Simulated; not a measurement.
# K₂LiAlH₆: crystal structure

K₂LiAlH₆ in the cubic space group Fm3̄m, with a = 7.736 Å. The picture shows the structure after relaxing cell and atoms with r²SCAN with rVV10 dispersion.

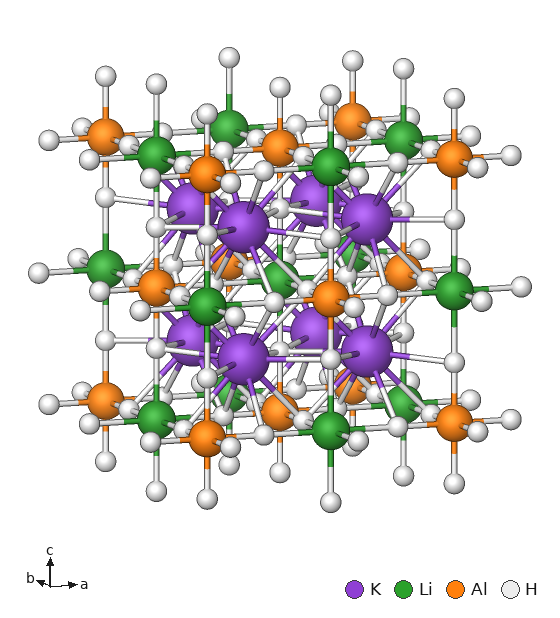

Atoms beyond the cell are drawn where they complete the neighbours of those inside.

## Exercises

1. By how many H atoms is K surrounded, and in which shape?
2. By how many H atoms is Li surrounded, and in which shape?
3. By how many H atoms is Al surrounded, and in which shape?
4. And seen from H: to which atoms is it bound?

## Answers

1. Twelve H, at the corners of a cuboctahedron, 2.74 Å away.
2. Six H, at the corners of a regular octahedron, 2.10 Å away.
3. Six H, at the corners of a regular octahedron, 1.77 Å away.
4. To one Al, four K and one Li.

Measured cost: 27 s on 8 threads of Arm Neoverse N1, shared host (cell relaxation, r2SCAN+rVV10, K2LiAlH6, 10 atoms, k-mesh 6×6×6, cutoff 500 eV).
